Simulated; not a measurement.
**BSiNH (doublet): one geometry, many settings at a displaced geometry (v2)**

Aim: run BSiNH (doublet) at one geometry under a spread of methods and options, and see what each costs and gives.

Computed with an electronic-structure code, Gaussian basis. Level: the settings change from run to run.

19 further runs of the same task are left out: 6 that didn't finish, 13 set aside as unsound or not needed.

## 1. The system

The geometry is a PBE0/def2-TZVP stationary point (not a proven minimum) with its atoms shifted at random (size 0.100 Å).

4 atoms, charge 0, spin multiplicity 2.

Atoms are counted from 1 here; the program's logs count them from 0.

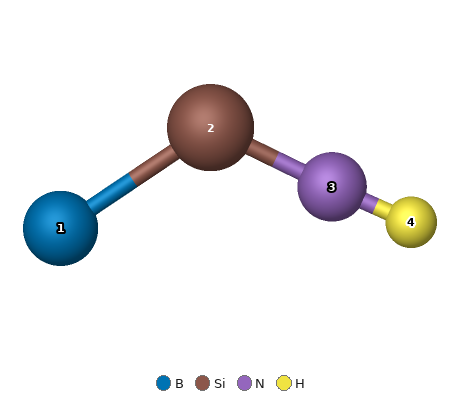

The geometry (boron blue, silicon brown, nitrogen purple, hydrogen yellow); atoms are numbered from 1 in the order of the file.

## 2. CASSCF(9,5)/STO-3G

Input file in.yaml:

```yaml
crystal:
  periodic: [false, false, false]
  atoms:
    - {symbol: B, position_ang: [0.108918, -0.553147, 1.875467]}
    - {symbol: Si, position_ang: [-0.055956, 0.437868, 0.017242]}
    - {symbol: N, position_ang: [0.020664, -0.387647, -1.323647]}
    - {symbol: H, position_ang: [0.103773, -0.881009, -2.202507]}
basis:
  gaussian: {orbitals: STO-3G}
magnetization: {spin_polarized: false, initial_magnetization: 1}
correlation: {active_space: {window: {electrons: 9, orbitals: 5}}}
accuracy: high
```

The run is started by

```bash
$ dft run in.yaml --threads 1 --pin off --events-out ev --progress --plain --max-ram 2393MiB
```

The log of the run:

```text
Functional definition: HF
  name "HF"
  cite "Fock, Z. Phys. 61, 126 (1930) doi:10.1007/BF01340294"
  parent pbe
  exchange = exact_x
  correlation = 0
356 factors; integrals over basis functions are off by at most 2.3e-8 eV
mean field evaluation 1: about -9900.1579 eV, gradient 3.0e1 eV
mean field evaluation 2: about -9900.1963 eV, gradient 3.0e1 eV
mean field evaluation 4: about -9904.3948 eV, gradient 2.1e0 eV
mean field evaluation 8: about -9904.4310 eV, gradient 2.8e-1 eV
mean field evaluation 16: about -9904.6757 eV, gradient 3.7e-2 eV
mean field evaluation 32: about -9904.6756 eV, gradient 3.1e-2 eV
mean field evaluation 64: about -9904.4931 eV, gradient 8.7e-1 eV
mean field evaluation 96: about -9904.4193 eV, gradient 1.3e-1 eV
mean field evaluation 128: about -9904.5776 eV, gradient 5.0e-4 eV
mean field -9904.67567415 eV, -363.9901173948 hartree, gradient 2.7e-8 eV, S^2 0.750000; 12 other end points of the search recorded, 0 dependent functions left out
reference -9904.67567415 eV, -363.9901173948 hartree; 14, 13 occupied and 6, 7 virtual orbitals, 356 factors
state -9904.67567415 eV, -363.9901173948 hartree
Total energy: -9904.67567415 eV, -363.9901173948 hartree
```

Run time: 0.87 s. Hardware: 1 thread of Intel Xeon 6975P-C, shared host.

From the report: 5 determinants; active occupations 2.00, 2.00, 2.00, 2.00, 1.00. With so small a space the active step adds no correlation: the energy is the mean field's.

## 3. CCSD(T) on ROHF/cc-pVDZ

Changes to in.yaml since step 2:

```diff
@@ -8,5 +8,4 @@
 basis:
-  gaussian: {orbitals: STO-3G}
+  gaussian: {orbitals: cc-pVDZ}
 magnetization: {spin_polarized: false, initial_magnetization: 1}
-correlation: {active_space: {window: {electrons: 9, orbitals: 5}}}
-accuracy: high
+correlation: {method: ccsd_t, electrons: all}
```

Launched as before.

The log of the run (excerpt; [...] marks lines left out):

```text
Functional definition: HF
  name "HF"
  cite "Fock, Z. Phys. 61, 126 (1930) doi:10.1007/BF01340294"
  parent pbe
[...]
498 factors; integrals over basis functions are off by at most 1.0e-3 eV
[...]
mean field -10025.70160446 eV, -368.4377382995 hartree, gradient 2.6e-6 eV, S^2 0.750000; 11 other end points of the search recorded, 0 dependent functions left out
[...]
determinant -10025.70160446 eV, -368.4377382995 hartree, with singles and doubles -10035.58144095 eV, -368.8008155933 hartree
determinant -10025.66348901 eV, -368.4363375824 hartree, with singles and doubles -10035.44383983 eV, -368.7957588454 hartree
determinant -10022.36965872 eV, -368.3152915519 hartree, with singles and doubles -10032.40544644 eV, -368.6840999479 hartree
determinant -10025.70160446 eV, -368.4377382995 hartree, with singles and doubles -10035.58826298 eV, -368.8010662985 hartree
determinant -10025.66348901 eV, -368.4363375824 hartree, with singles and doubles -10035.44738726 eV, -368.7958892111 hartree
[...]
unrestricted determinant -10026.27555124 eV, -368.4588304545 hartree, S^2 1.5512
reference -10025.70160446 eV, -368.4377382995 hartree; 14, 13 occupied and 37, 38 virtual orbitals, 498 factors
second order -9.03196577 eV of doubles, -0.05493421 eV of singles
cycle   1  -9.88666122 eV  change   -2.7e-6 eV  update   6.9e-6
perturbative correction -0.56300000 eV, -0.0206898683 hartree
Total energy: -10036.15126568 eV, -368.8217562662 hartree
```

Run time: 24 s. Hardware: 1 thread of Intel Xeon 6975P-C, shared host; peak memory 0.25 GiB.

From the report: correlation -10.4497 eV; T1 0.034; largest double amplitude 0.15.

## 4. BCCD(T)/cc-pVDZ

Changes to in.yaml since step 3:

```diff
@@ -9,3 +9,4 @@
   gaussian: {orbitals: cc-pVDZ}
-magnetization: {spin_polarized: false, initial_magnetization: 1}
-correlation: {method: ccsd_t, electrons: all}
+magnetization: {spin_polarized: true, initial_magnetization: 1}
+hamiltonian: {xc: {name: r2SCAN}}
+correlation: {method: bccd_t, electrons: valence}
```

The command is unchanged.

The log of the run (excerpt; [...] marks lines left out):

```text
Functional definition: r2SCAN
  name "r2SCAN"
  cite "Furness, Kaplan, Ning, Perdew & Sun, J. Phys. Chem. Lett. 11, 8208 (2020) doi:10.1021/acs.jpclett.0c02405"
  cite "Furness, Kaplan, Ning, Perdew & Sun, J. Phys. Chem. Lett. 11, 9248 (2020) doi:10.1021/acs.jpclett.0c03077"
  parent r2scan
[...]
498 factors; integrals over basis functions are off by at most 1.0e-3 eV
[...]
mean field -10052.53148640 eV, -369.4237182746 hartree, gradient 2.2e-6 eV, S^2 0.852476; 8 other end points of the search recorded, 0 dependent functions left out
7 core orbitals not correlated: weight in the atoms' cores, before any rotation towards them, 1.000 or more for the frozen orbitals, at most 0.000 for the correlated occupied ones
reference -10025.23831703 eV, -368.4207128004 hartree; 7, 6 occupied and 37, 38 virtual orbitals, 498 factors
second order -9.52633338 eV of doubles, -0.41671986 eV of singles
cycle   1  -9.12521878 eV  change    8.1e-1 eV  update   1.9e-1
[...]
cycle  26  -9.97232801 eV  change    2.1e-6 eV  update   1.4e-5
perturbative correction -0.61147202 eV, -0.0224711823 hartree
Total energy: -10035.82211706 eV, -368.8096602774 hartree
```

Run time: 8.5 s. Hardware: 1 thread of Intel Xeon 6975P-C, shared host.

From the report: ⟨S²⟩ of the determinant 0.852 (pure doublet: 0.75); correlation -10.5838 eV; largest double amplitude 0.15.

## 5. CCSDT(Q)/B on ROHF/6-31G

Changes to in.yaml since step 4:

```diff
@@ -8,5 +8,5 @@
 basis:
-  gaussian: {orbitals: cc-pVDZ}
-magnetization: {spin_polarized: true, initial_magnetization: 1}
-hamiltonian: {xc: {name: r2SCAN}}
-correlation: {method: bccd_t, electrons: valence}
+  gaussian: {orbitals: 6-31G}
+magnetization: {spin_polarized: false, initial_magnetization: 1}
+correlation: {method: ccsdt_q_b, electrons: outside_noble_gas}
+output: {forces: true}
```

Launched as before.

The log of the run (excerpt; [...] marks lines left out):

```text
Functional definition: HF
  name "HF"
  cite "Fock, Z. Phys. 61, 126 (1930) doi:10.1007/BF01340294"
  parent pbe
[...]
730 factors; integrals over basis functions are off by at most 9.7e-8 eV
[...]
mean field -10023.53498857 eV, -368.3581166341 hartree, gradient 1.8e-6 eV, S^2 0.750000; 16 other end points of the search recorded, 0 dependent functions left out
[...]
determinant -10023.53498857 eV, -368.3581166341 hartree, with singles and doubles -10030.05408387 eV, -368.5976889672 hartree
determinant -10023.45533016 eV, -368.3551892413 hartree, with singles and doubles -10030.10847880 eV, -368.5996879443 hartree
determinant -10022.56556705 eV, -368.3224910501 hartree, with singles and doubles -10029.25331299 eV, -368.5682611802 hartree
determinant -10020.39300526 eV, -368.2426508768 hartree, with singles and doubles -10027.38213767 eV, -368.4994967555 hartree
[...]
7 core orbitals not correlated: weight in the atoms' cores, before any rotation towards them, 1.000 or more for the frozen orbitals, at most 0.000 for the correlated occupied ones
reference -10023.45533016 eV, -368.3551892413 hartree; 7, 6 occupied and 19, 20 virtual orbitals, 730 factors
second order -5.99077101 eV of doubles, -0.01566618 eV of singles
cycle   1  -5.92084739 eV  change    8.6e-2 eV  update   1.8e-1
[...]
cycle  40  -7.08397083 eV  change   -1.0e-7 eV  update   1.3e-6
perturbative correction -0.04614277 eV, -0.0016957155 hartree
[...]
Total energy: -10030.58544376 eV, -368.6172160832 hartree
Atom 0 at     0.108918    -0.553147     1.875467 Å, force     0.062344    -0.379545     0.711553 eV/Å
Atom 1 at    -0.055956     0.437868     0.017242 Å, force    -0.203292     1.772046     1.528182 eV/Å
Atom 2 at     0.020664    -0.387647    -1.323647 Å, force     0.176595    -1.497406    -2.389856 eV/Å
Atom 3 at     0.103773    -0.881009    -2.202507 Å, force    -0.035648     0.104905     0.150120 eV/Å
Dipole moment:     0.009743     0.030654    -0.177759 e Å
```

Wall time 86 s (1 thread of Intel Xeon 6975P-C, shared host); peak memory 1.1 GiB.

From the report: correlation -7.1301 eV; T1 0.045; largest double amplitude 0.20.

## 6. CCSDT on UHF/6-31G

Changes to in.yaml since step 5:

```diff
@@ -9,4 +9,3 @@
   gaussian: {orbitals: 6-31G}
-magnetization: {spin_polarized: false, initial_magnetization: 1}
-correlation: {method: ccsdt_q_b, electrons: outside_noble_gas}
-output: {forces: true}
+magnetization: {spin_polarized: true, initial_magnetization: 1}
+correlation: {method: ccsdt, electrons: valence}
```

Launched as before.

The log of the run (excerpt; [...] marks lines left out):

```text
Functional definition: HF
  name "HF"
  cite "Fock, Z. Phys. 61, 126 (1930) doi:10.1007/BF01340294"
  parent pbe
[...]
730 factors; integrals over basis functions are off by at most 9.7e-8 eV
[...]
mean field -10024.02405650 eV, -368.3760895489 hartree, gradient 1.9e-6 eV, S^2 1.560866; 33 other end points of the search recorded, 0 dependent functions left out
determinant -10024.02405650 eV, -368.3760895489 hartree, with singles and doubles -10029.98425668 eV, -368.5951228656 hartree
determinant -10023.92367893 eV, -368.3724007413 hartree, with singles and doubles -10030.00122463 eV, -368.5957464261 hartree
determinant -10023.92365235 eV, -368.3723997644 hartree, with singles and doubles -10029.95916357 eV, -368.5942007107 hartree
determinant -10023.91589623 eV, -368.3721147320 hartree, with singles and doubles -10030.00524897 eV, -368.5958943179 hartree
[...]
determinant -10023.80752001 eV, -368.3681319796 hartree, with singles and doubles -10030.04255362 eV, -368.5972652386 hartree
determinant -10023.73628543 eV, -368.3655141569 hartree, with singles and doubles -10030.03408366 eV, -368.5969539732 hartree
determinant -10023.68681735 eV, -368.3636962388 hartree, with singles and doubles -10029.95660710 eV, -368.5941067620 hartree
determinant -10023.54952311 eV, -368.3586507684 hartree, with singles and doubles -10030.09861650 eV, -368.5993255112 hartree
7 core orbitals not correlated: weight in the atoms' cores, before any rotation towards them, 1.000 or more for the frozen orbitals, at most 0.000 for the correlated occupied ones
reference -10023.54952311 eV, -368.3586507684 hartree; 7, 6 occupied and 19, 20 virtual orbitals, 730 factors
second order -5.57321758 eV of doubles, -0.00000000 eV of singles
cycle   1  -5.67847559 eV  change   -1.1e-1 eV  update   1.5e-1
[...]
cycle  46  -6.98766649 eV  change   -7.8e-7 eV  update   9.4e-7
Total energy: -10030.53718961 eV, -368.6154427757 hartree
```

It took 23 s on 1 thread of Intel Xeon 6975P-C, shared host.

From the report: ⟨S²⟩ of the determinant 1.095 (pure doublet: 0.75); correlation -6.9877 eV; T1 0.072; largest double amplitude 0.18.

## 7. All runs side by side

```csv
level,correlated,functions,energy (eV),time
"CASSCF(9,5)/STO-3G",,20,-9904.6757,0.87 s
CCSD(T) on ROHF/cc-pVDZ,all,51,-10036.1513,24 s
BCCD(T)/cc-pVDZ (on r2SCAN orbitals),valence,51,-10035.8221,8.5 s
CCSDT(Q)/B on ROHF/6-31G,outside noble gas,33,-10030.5854,86 s
CCSDT on UHF/6-31G,valence,33,-10030.5372,23 s
```

## 8. What came out

| quantity | value |
| --- | --- |
| runs | 5 |
| quickest | CASSCF(9,5)/STO-3G, 0.87 s |
| slowest | CCSDT(Q)/B on ROHF/6-31G, 86 s |

What this shows: Total energies in different bases, with other cores or another treatment of relativity can't be set against each other. CCSDT(Q)/B on ROHF/6-31G took 98 times as long as CASSCF(9,5)/STO-3G; the jobs differ in more than the method.
